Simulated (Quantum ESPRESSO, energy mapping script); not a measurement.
# NaFeO2: J from the energies of magnetic orders

Aim: the exchange couplings of NaFeO2 from the energies of a few collinear orders, and the ordering temperature that they give.

Calculated with Quantum ESPRESSO 7.5; PBE with U = 4 eV on Fe d, ortho-atomic projectors; plane waves, U on orthogonalised atomic orbitals unless named otherwise, collinear spin, no spin–orbit coupling.

The database entry behind the starting cell differs from later determinations by our own check (an axis about 1.0 % short against later determinations), so it need not match the best structure at ambient conditions.

### 1. The structure

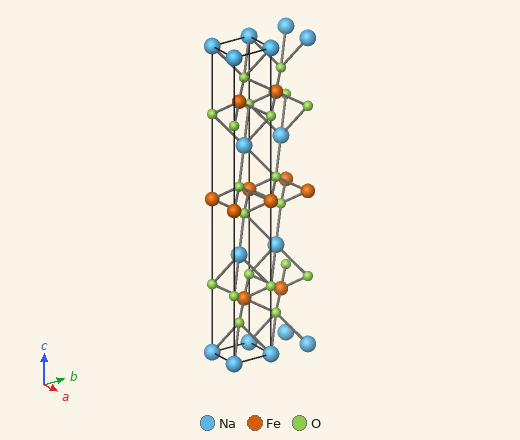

The cell as given, slightly off an axis (sodium blue, iron orange, oxygen green). 1×2×1 cells are drawn. This picture shows the conventional cell, with its axes. Bonds to atoms that aren't drawn are left out. Some periodic images of atoms are drawn too.

A Hubbard U penalises fractional filling of the shell. It raises the cost of virtual hops to the neighbours, so couplings that rest on such hops usually weaken. These runs use Quantum ESPRESSO.

### 2. A first run with parallel moments

One run in the crystal's own cell, under PBE with U = 3.38 eV on Fe d, ortho-atomic projectors, Quantum ESPRESSO with GBRV potentials, shows which elements keep a moment. Transition or f elements with 0.3 μB or more enter the spin model; moments induced on other atoms do not.

Contents of pw.in:

```
&control
  calculation = 'scf'
  prefix = 'pw'
  outdir = './tmp/'
  pseudo_dir = './pseudo/'
  verbosity = 'low'
/
&system
  ibrav = 0
  nat = 4
  ntyp = 3
  ecutwfc = 45
  ecutrho = 360
  nbnd = 30
  occupations = 'smearing'
  smearing = 'fd'
  degauss = 0.00367493
  nspin = 2
  starting_magnetization(1) = 0.2500
/
&electrons
  conv_thr = 1.0e-08
  electron_maxstep = 120
  mixing_beta = 0.3
  mixing_mode = 'plain'
/
ATOMIC_SPECIES
  Fe 55.8450 Fe.upf
  Na 22.9898 Na.upf
  O 15.9990 O.upf
CELL_PARAMETERS angstrom
  1.50936887 0.87143452 5.31135646
  -1.50936887 0.87143452 5.31135646
  0.00000000 -1.74286905 5.31135646
ATOMIC_POSITIONS crystal
  Fe 0.50000000 0.50000000 0.50000000
  Na 0.00000000 0.00000000 0.00000000
  O 0.77800000 0.77800000 0.77800000
  O 0.22200000 0.22200000 0.22200000
K_POINTS automatic
  8 8 8 0 0 0
HUBBARD {ortho-atomic}
U Fe-3d 3.38
```

On the command line:

```
> OMP_NUM_THREADS=1 mpirun -n 8 pw.x -nk 8 -in pw.in > pw.out
```

Log:

```text
Program PWSCF v.7.5 starts
[...]
unit-cell volume          =     282.8678 (a.u.)^3
     number of atoms/cell      =            4
[...]
number of electrons       =        37.00
     number of Kohn-Sham states=           30
     kinetic-energy cutoff     =      45.0000  Ry
     charge density cutoff     =     360.0000  Ry
     scf convergence threshold =      1.0E-08
[...]
Exchange-correlation= SLA  PW   PBE  PBE
[...]
Hubbard projectors: ortho-atomic
     Hubbard parameters of DFT+U (Dudarev formulation) in eV:
[...]
atomic species   magnetization
[...]
12 Sym. Ops., with inversion, found
[...]
number of k points=    65  Fermi-Dirac smearing, width (Ry)=  0.0037
[...]
Number of occupied Hubbard levels =    5.0000
     Atomic wfc used for Hubbard projectors are orthogonalized
[...]
iteration #  1     ecut=    45.00 Ry     beta= 0.30
[...]
Number of occupied Hubbard levels =    5.3668
     total energy              =    -410.08745438 Ry
     estimated scf accuracy    <       1.06707397 Ry
     total magnetization       =     5.00 Bohr mag/cell
     absolute magnetization    =     5.00 Bohr mag/cell
     iteration #  2     ecut=    45.00 Ry     beta= 0.30
[...]
total energy              =    -410.23590954 Ry
     estimated scf accuracy    <       0.13940104 Ry
     total magnetization       =     4.96 Bohr mag/cell
     absolute magnetization    =     4.96 Bohr mag/cell
     iteration #  3     ecut=    45.00 Ry     beta= 0.30
[...]
total energy              =    -410.24868427 Ry
     estimated scf accuracy    <       0.03649812 Ry
     total magnetization       =     5.00 Bohr mag/cell
     absolute magnetization    =     5.00 Bohr mag/cell
[...]
total energy              =    -410.25530261 Ry
[...]
iteration # 11     ecut=    45.00 Ry     beta= 0.30
[...]
total energy              =    -410.25530274 Ry
     estimated scf accuracy    <       0.00000001 Ry
     total magnetization       =     5.00 Bohr mag/cell
     absolute magnetization    =     5.00 Bohr mag/cell
     iteration # 12     ecut=    45.00 Ry     beta= 0.30
[...]
Magnetic moment per site  (integrated on atomic sphere of radius R)
     atom   1 (R=0.144)  charge= 12.9383  magn=  3.9020
     atom   2 (R=0.184)  charge=  8.0507  magn=  0.0093
     atom   3 (R=0.144)  charge=  5.4612  magn=  0.3094
     atom   4 (R=0.144)  charge=  5.4612  magn=  0.3094
     End of self-consistent calculation
     =================== HUBBARD OCCUPATIONS ===================
     ------------------------ ATOM    1 ------------------------
     Tr[ns(  1)] (up, down, total) =   4.97538  0.76291  5.73830
     Atomic magnetic moment for atom   1 =   4.21247
     SPIN  1
     eigenvalues:
       0.993  0.995  0.995  0.997  0.997
     eigenvectors (columns):
      -1.000  0.000 -0.000  0.000  0.000
       0.000  0.239 -0.394  0.848 -0.262
[...]
occupation matrix ns (before diag.):
[...]
SPIN  2
     eigenvalues:
[...]
eigenvectors (columns):
[...]
occupation matrix ns (before diag.):
[...]
-0.000 -0.000 -0.095  0.158  0.000
      -0.000 -0.095 -0.000  0.000  0.158
     Number of occupied Hubbard levels =    5.7383
     Number of k-points >= 100: set verbosity='high' to print the bands.
     the Fermi energy is    10.5010 ev
!    total energy              =    -410.25530285 Ry
     estimated scf accuracy    <          1.0E-09 Ry
     smearing contrib. (-TS)   =      -0.00000011 Ry
     internal energy E=F+TS    =    -410.25530274 Ry
     The total energy is F=E-TS. E is the sum of the following terms:
     one-electron contribution =    -262.81862564 Ry
     hartree contribution      =     148.52764852 Ry
     xc contribution           =     -58.59013133 Ry
     ewald contribution        =    -237.45212082 Ry
     Hubbard energy            =       0.07792653 Ry
     total magnetization       =     5.00 Bohr mag/cell
     absolute magnetization    =     5.00 Bohr mag/cell
     convergence has been achieved in  12 iterations
=------------------------------------------------------------------------------=
   JOB DONE.
=------------------------------------------------------------------------------=
```

Wall time 23 s (8 MPI ranks of Intel Xeon 6975P-C (Granite Rapids), shared host); peak memory 0.93 GiB; 3 min of CPU time.

Spin moment in the sphere by atom:

```tsv
atom	spin moment in the sphere (μB)
Na1	0.01
Fe2	3.90
O3	0.31
O4	0.31
```

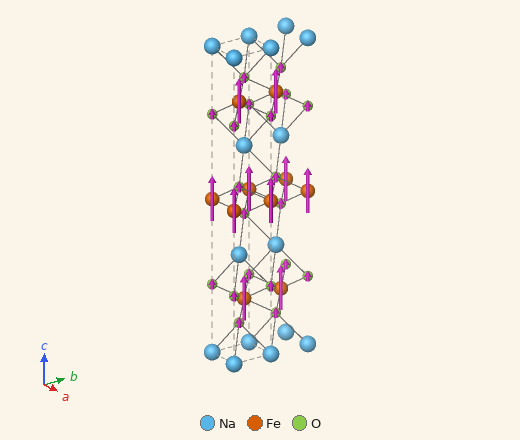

Spin moment in the sphere as arrows, the longest 3.90 μB. Up and down stand for the sign. Arrows give size and sign along the axis of quantisation, drawn up and down the page. Each arrow also spans its atom, so small moments look longer than they are. Bonds to atoms that aren't drawn are left out. 1×2×1 conventional cells are drawn. Some periodic images of atoms are drawn too.

The run ends ferromagnetic; Fe carries the moments.

### 3. Run 1 (parallel; cell A, 8 atoms)

The parallel order is the zero of energy for this cell and mesh.

The potential files are GBRV's for PBE; pw.x takes the functional from them. The tables below number the atoms in the order of the source structure, while pw.in lists the atoms with a U first.

Contents of pw.in:

```
&control
  calculation = 'scf'
  prefix = 'pw'
  outdir = './tmp/'
  pseudo_dir = './pseudo/'
  verbosity = 'low'
/
&system
  ibrav = 0
  nat = 8
  ntyp = 3
  ecutwfc = 45
  ecutrho = 360
  nbnd = 55
  occupations = 'smearing'
  smearing = 'fd'
  degauss = 0.00367493
  nspin = 2
  starting_magnetization(1) = 0.2500
/
&electrons
  conv_thr = 2.0e-08
  electron_maxstep = 120
  mixing_beta = 0.3
  mixing_mode = 'plain'
/
ATOMIC_SPECIES
  Fe 55.8450 Fe.upf
  Na 22.9898 Na.upf
  O 15.9990 O.upf
CELL_PARAMETERS angstrom
  -1.50936887 2.61430357 0.00000000
  -4.52810662 -2.61430357 0.00000000
  1.50936887 0.87143452 5.31135646
ATOMIC_POSITIONS crystal
  Fe 0.50000000 0.00000000 0.50000000
  Fe 0.00000000 0.50000000 0.50000000
  Na 0.50000000 0.50000000 0.00000000
  Na 0.00000000 0.00000000 0.00000000
  O 0.50000000 0.27800000 0.33400000
  O 0.00000000 0.77800000 0.33400000
  O 0.50000000 0.72200000 0.66600000
  O 0.00000000 0.22200000 0.66600000
K_POINTS automatic
  7 4 4 0 0 0
HUBBARD {ortho-atomic}
U Fe-3d 4
```

Log:

```text
[banner, memory and clock lines left out]
Program PWSCF v.7.5 starts
[...]
unit-cell volume          =     565.7355 (a.u.)^3
     number of atoms/cell      =            8
[...]
number of electrons       =        74.00
     number of Kohn-Sham states=           55
     kinetic-energy cutoff     =      45.0000  Ry
     charge density cutoff     =     360.0000  Ry
     scf convergence threshold =      2.0E-08
[...]
Exchange-correlation= SLA  PW   PBE  PBE
[...]
Hubbard projectors: ortho-atomic
     Hubbard parameters of DFT+U (Dudarev formulation) in eV:
[...]
atomic species   magnetization
[...]
4 Sym. Ops., with inversion, found
[...]
number of k points=    40  Fermi-Dirac smearing, width (Ry)=  0.0037
[...]
Number of occupied Hubbard levels =   10.0000
     Atomic wfc used for Hubbard projectors are orthogonalized
[...]
iteration #  1     ecut=    45.00 Ry     beta= 0.30
[...]
Number of occupied Hubbard levels =   10.6954
     total energy              =    -820.14256970 Ry
     estimated scf accuracy    <       2.16552568 Ry
     total magnetization       =    10.00 Bohr mag/cell
     absolute magnetization    =    10.00 Bohr mag/cell
     iteration #  2     ecut=    45.00 Ry     beta= 0.30
[...]
total energy              =    -820.45001792 Ry
     estimated scf accuracy    <       0.25540540 Ry
     total magnetization       =    10.00 Bohr mag/cell
     absolute magnetization    =    10.00 Bohr mag/cell
     iteration #  3     ecut=    45.00 Ry     beta= 0.30
[...]
total energy              =    -820.47042111 Ry
     estimated scf accuracy    <       0.06752038 Ry
     total magnetization       =    10.00 Bohr mag/cell
     absolute magnetization    =    10.00 Bohr mag/cell
     iteration #  4     ecut=    45.00 Ry     beta= 0.30
[...]
total energy              =    -820.48002368 Ry
     estimated scf accuracy    <       0.01793902 Ry
     total magnetization       =    10.00 Bohr mag/cell
     absolute magnetization    =    10.00 Bohr mag/cell
     iteration #  5     ecut=    45.00 Ry     beta= 0.30
[...]
total energy              =    -820.48196117 Ry
     estimated scf accuracy    <       0.00173124 Ry
     total magnetization       =    10.00 Bohr mag/cell
     absolute magnetization    =    10.00 Bohr mag/cell
     iteration #  6     ecut=    45.00 Ry     beta= 0.30
[...]
total energy              =    -820.48224167 Ry
     estimated scf accuracy    <       0.00045724 Ry
     total magnetization       =    10.00 Bohr mag/cell
     absolute magnetization    =    10.00 Bohr mag/cell
     iteration #  7     ecut=    45.00 Ry     beta= 0.30
[...]
total energy              =    -820.48235347 Ry
     estimated scf accuracy    <       0.00004336 Ry
     total magnetization       =    10.00 Bohr mag/cell
     absolute magnetization    =    10.00 Bohr mag/cell
     iteration #  8     ecut=    45.00 Ry     beta= 0.30
[...]
total energy              =    -820.48237399 Ry
     estimated scf accuracy    <       0.00000470 Ry
     total magnetization       =    10.00 Bohr mag/cell
     absolute magnetization    =    10.00 Bohr mag/cell
     iteration #  9     ecut=    45.00 Ry     beta= 0.30
[...]
total energy              =    -820.48237643 Ry
     estimated scf accuracy    <       0.00000118 Ry
     total magnetization       =    10.00 Bohr mag/cell
     absolute magnetization    =    10.00 Bohr mag/cell
     iteration # 10     ecut=    45.00 Ry     beta= 0.30
[...]
total energy              =    -820.48237717 Ry
     estimated scf accuracy    <       0.00000007 Ry
     total magnetization       =    10.00 Bohr mag/cell
     absolute magnetization    =    10.00 Bohr mag/cell
     iteration # 11     ecut=    45.00 Ry     beta= 0.30
[...]
total energy              =    -820.48237742 Ry
     estimated scf accuracy    <       0.00000002 Ry
     total magnetization       =    10.00 Bohr mag/cell
     absolute magnetization    =    10.00 Bohr mag/cell
     iteration # 12     ecut=    45.00 Ry     beta= 0.30
[...]
Magnetic moment per site  (integrated on atomic sphere of radius R)
     atom   1 (R=0.267)  charge= 12.9296  magn=  3.9224
     atom   2 (R=0.267)  charge= 12.9296  magn=  3.9224
     atom   3 (R=0.340)  charge=  8.0509  magn=  0.0090
     atom   4 (R=0.340)  charge=  8.0509  magn=  0.0090
     atom   5 (R=0.267)  charge=  5.4647  magn=  0.2999
     atom   6 (R=0.267)  charge=  5.4647  magn=  0.2999
     atom   7 (R=0.267)  charge=  5.4647  magn=  0.2999
     atom   8 (R=0.267)  charge=  5.4647  magn=  0.2999
     End of self-consistent calculation
     =================== HUBBARD OCCUPATIONS ===================
     ------------------------ ATOM    1 ------------------------
[...]
SPIN  2
     eigenvalues:
[...]
eigenvectors (columns):
[...]
occupation matrix ns (before diag.):
       0.075 -0.000 -0.000 -0.000 -0.000
      -0.000  0.180 -0.000 -0.000 -0.096
      -0.000 -0.000  0.180 -0.096 -0.000
      -0.000 -0.000 -0.096  0.154 -0.000
      -0.000 -0.096 -0.000 -0.000  0.154
     Number of occupied Hubbard levels =   11.4396
 ------ SPIN UP ------------
          k = 0.0000 0.0000 0.0000 (  2881 PWs)   bands (ev):
   -81.6746 -81.6703 -47.7592 -47.7526 -47.6144 -47.5776 -47.5662 -47.5660
   -41.7427 -41.7213 -13.8292 -13.6660 -13.6496 -13.6027 -13.6027 -13.5974
    -9.9444  -8.4800  -8.3405  -7.6681   1.1664   1.3719   1.3719   1.5628
     1.9982   2.8989   3.1810   3.1811   3.5913   3.8962   4.3032   5.2901
     5.9579   6.3628   7.1534   7.4920   7.7224   7.7224   9.0209   9.8053
     9.8278   9.8278  12.2803  15.7837  16.7467  17.4705  18.7517  19.3255
    21.0429  23.1648  23.4049  25.0318  25.0845  25.0846  25.6818
          k = 0.0000 0.0000 0.1421 (  2860 PWs)   bands (ev):
   -81.6746 -81.6703 -47.7592 -47.7525 -47.6144 -47.5775 -47.5662 -47.5660
   -41.7427 -41.7212 -13.8297 -13.6755 -13.6497 -13.6028 -13.6028 -13.5971
    -9.8867  -8.4677  -8.3552  -7.7353   1.1987   1.3739   1.3739   1.6704
     1.9991   2.8830   3.1818   3.1819   3.5914   3.8865   4.3447   5.3445
[...]
20.8002  23.0455  23.5606  24.9938  24.9939  25.3681  25.8742
          k =-0.0000 0.0000-0.2842 (  2858 PWs)   bands (ev):
[...]
20.4927  23.0978  24.3450  24.9226  24.9226  25.5873  26.1164
          k =-0.1250-0.0722 0.0474 (  2866 PWs)   bands (ev):
[...]
20.9898  22.3673  23.6976  24.1343  24.2596  25.4560  25.8482
          k =-0.1250-0.0722 0.1895 (  2893 PWs)   bands (ev):
[...]
20.7998  22.7301  23.6518  24.2055  24.3405  25.3775  26.0073
          k =-0.1250-0.0722-0.2368 (  2875 PWs)   bands (ev):
[...]
20.6011  23.0623  23.4685  23.9078  24.7519  25.4735  26.1542
          k =-0.1250-0.0722-0.0947 (  2869 PWs)   bands (ev):
[...]
20.8005  22.5659  23.5482  23.5595  24.4333  25.5860  25.9802
          k = 0.2500 0.1443-0.0947 (  2878 PWs)   bands (ev):
[...]
21.5790  21.5790  22.4578  22.4578  25.5975  25.5975  25.9953
          k = 0.2500 0.1443 0.0474 (  2876 PWs)   bands (ev):
[...]
21.2502  21.4780  22.5069  23.1464  24.8923  25.4897  26.1200
          k = 0.2500 0.1443-0.3789 (  2880 PWs)   bands (ev):
[...]
21.3100  21.3100  23.5211  23.5211  24.0758  24.0758  26.4231
          k =-0.0714 0.1237 0.0000 (  2874 PWs)   bands (ev):
[...]
[... cut ...]
[...]
k = 0.1786 0.2681-0.0947 (  2880 PWs)   bands (ev):
[...]
k = 0.1786 0.2681 0.0474 (  2877 PWs)   bands (ev):
[...]
k = 0.1786 0.2681-0.3789 (  2872 PWs)   bands (ev):
[...]
k =-0.1429 0.2474 0.0000 (  2894 PWs)   bands (ev):
[...]
k =-0.1429 0.2474 0.1421 (  2901 PWs)   bands (ev):
[...]
k =-0.1429 0.2474-0.2842 (  2894 PWs)   bands (ev):
[...]
k =-0.2679 0.1753 0.0474 (  2886 PWs)   bands (ev):
[...]
k =-0.2679 0.1753 0.1895 (  2878 PWs)   bands (ev):
[...]
k =-0.2679 0.1753-0.2368 (  2896 PWs)   bands (ev):
[...]
k =-0.2679 0.1753-0.0947 (  2897 PWs)   bands (ev):
[...]
k = 0.1071 0.3918-0.0947 (  2878 PWs)   bands (ev):
[...]
k = 0.1071 0.3918 0.0474 (  2884 PWs)   bands (ev):
[...]
k = 0.1071 0.3918-0.3789 (  2874 PWs)   bands (ev):
[...]
k =-0.2143 0.3712 0.0000 (  2888 PWs)   bands (ev):
[...]
k =-0.2143 0.3712 0.1421 (  2895 PWs)   bands (ev):
[...]
k =-0.2143 0.3712-0.2842 (  2892 PWs)   bands (ev):
[...]
k =-0.3393 0.2990 0.0474 (  2895 PWs)   bands (ev):
[...]
k =-0.3393 0.2990 0.1895 (  2886 PWs)   bands (ev):
[...]
k =-0.3393 0.2990-0.2368 (  2886 PWs)   bands (ev):
[...]
21.6218  21.8928  23.2462  23.2576  24.2669  24.3496  25.6557
          k =-0.3393 0.2990-0.0947 (  2894 PWs)   bands (ev):
[...]
21.6305  21.9574  23.3253  23.4406  24.1605  24.5369  25.4428
          k = 0.0357 0.5155-0.0947 (  2890 PWs)   bands (ev):
[...]
21.7037  21.7037  23.9731  23.9731  24.8594  24.8594  25.9603
          k = 0.0357 0.5155 0.0474 (  2881 PWs)   bands (ev):
[...]
21.5741  21.6099  23.8987  23.9181  24.1335  24.4236  25.9369
          k = 0.0357 0.5155-0.3789 (  2900 PWs)   bands (ev):
[...]
-41.7150 -41.7150 -13.8126 -13.8126 -13.6433 -13.6433 -13.5913 -13.5913
    -7.8844  -7.8844  -7.5493  -7.5493   3.5201   3.5201   4.8216   4.8216
     6.0262   6.0262   6.5518   6.5518   6.9093   6.9093   7.7679   7.7679
    11.2722  11.2722  11.9850  11.9850  12.0260  12.0260  13.1992  13.1992
    13.7461  13.7462  15.9454  15.9454  18.1761  18.1761  20.4914  20.4914
    21.4982  21.4982  23.6994  23.6994  24.4820  24.4820  25.8507
     the Fermi energy is    10.5429 ev
!    total energy              =    -820.48237765 Ry
     estimated scf accuracy    <          2.9E-09 Ry
     smearing contrib. (-TS)   =      -0.00000002 Ry
     internal energy E=F+TS    =    -820.48237763 Ry
     The total energy is F=E-TS. E is the sum of the following terms:
     one-electron contribution =    -525.48404941 Ry
     hartree contribution      =     296.90920200 Ry
     xc contribution           =    -117.18300036 Ry
     ewald contribution        =    -474.90424148 Ry
     Hubbard energy            =       0.17971162 Ry
     total magnetization       =    10.00 Bohr mag/cell
     absolute magnetization    =    10.00 Bohr mag/cell
     convergence has been achieved in  12 iterations
```

It took 22 s on 8 MPI ranks; peak memory 1.2 GiB.

Spin moment in the sphere by atom:

```tsv
atom	spin moment in the sphere (μB)
Na1	0.01
Na2	0.01
Fe3	3.92
Fe4	3.92
O5	0.30
O6	0.30
O7	0.30
O8	0.30
```

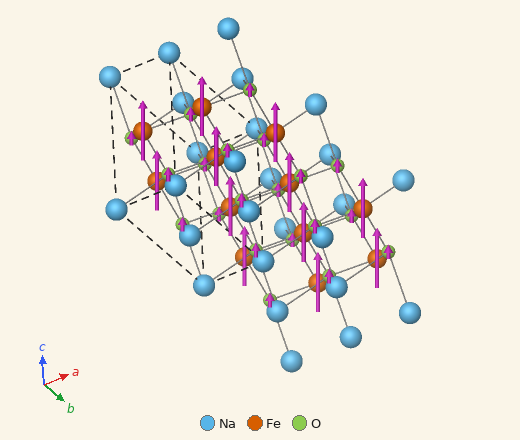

Spin moment in the sphere as arrows, the longest 3.92 μB. Up and down stand for the sign. Arrows give size and sign along the axis of quantisation, drawn up and down the page. Each arrow also spans its atom, so small moments look longer than they are. 2×2×1 cells are drawn. Some periodic images of atoms are drawn too.

The run ends ferromagnetic.

(Part 1 of 2 ends here.)

[Logs and program files are shortened in this print: banners, set-up blocks, solver, clock and traceback lines can be left out without a mark of their own.]

[Logs are printed without paths, hosts, clocks, repeated set-up lines and the standing remarks that a program may print on its own settings, such as how far it seeks lower states.]

[Hosts, paths, dates, database ids (printed as entryN), source tags and the programs' standing remarks are cut or masked in the printed files.]

[Where a cell is said to come from a database of computed structures, the database is the Materials Project.]
